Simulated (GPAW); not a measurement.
Two runs for the O K edge of atom 2 in ZrO2 (Cubic zirconia, Fm-3m). Run A: GPAW, PBE, full core hole (charged cell), 18-atom cell with 6.2 Å between holes, 4×5×5 k points, dipole transitions, Gaussian full width 0.9 eV up to 4 eV, rising linearly to 3.5 eV at 25 eV. Run B differs in one choice.

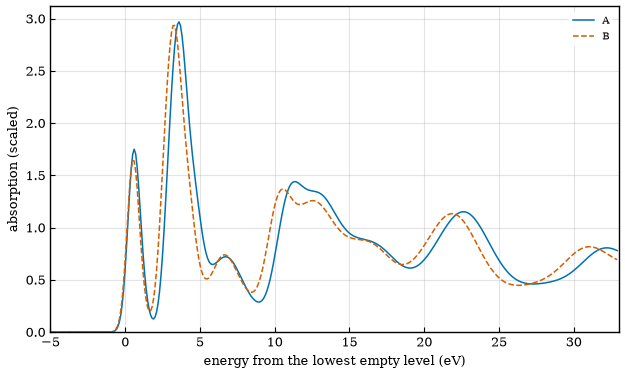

Energy from the lowest empty level; intensity scaled to a mean of 1 over the first 20 eV.

The database entry behind the starting cell differs from later determinations by our own check (about 0.5 % short), so it need not match the best structure at ambient conditions.

What was changed?
a) the volume of the cell
b) the k mesh of the spectrum
c) the plane-wave cutoff
d) the size of the supercell

(a): run B changes the volume scale from 1 to 1.06. The scaled spectrum changes by 22 % r.m.s. A shift of -0.2 eV leaves 14 %. The highest intensity below 16 eV goes from 3.6 eV (2.97) to 3.3 eV (2.94). Other settings could leave a like mark; this is the one that was changed.

What the underlying runs cost (GPAW, PBE, ZrO2, cutoff 500 eV), all on 4 MPI ranks of Intel Xeon Platinum 8559C (Emerald Rapids), shared host:

| run | atoms | k-mesh | spectrum's k-mesh | empty bands | core hole | wall time |
| --- | --- | --- | --- | --- | --- | --- |
| SCF | 3 | 8×8×8 | – | – | – | 5.6 s |
| core-level spectrum | 18 | 3×4×4 | 4×5×5 | 149 | FCH | 4 min |
| core-level spectrum | 18 | 3×4×4 | 4×5×5 | 156 | FCH | 6.2 min |

[Hosts, paths, dates, database ids (printed as entryN), source tags and the programs' standing remarks are cut or masked in the printed files.]

[Lists of maxima count a maximum above −3 eV only where it reaches 4 % of the highest in the window and stands out from its surroundings by 2 % of it (1.5 % where it reaches 55 %); shoulders and weaker maxima are passed over, and of the rest the first, up to two pre-edge ones and the few strongest are named.]
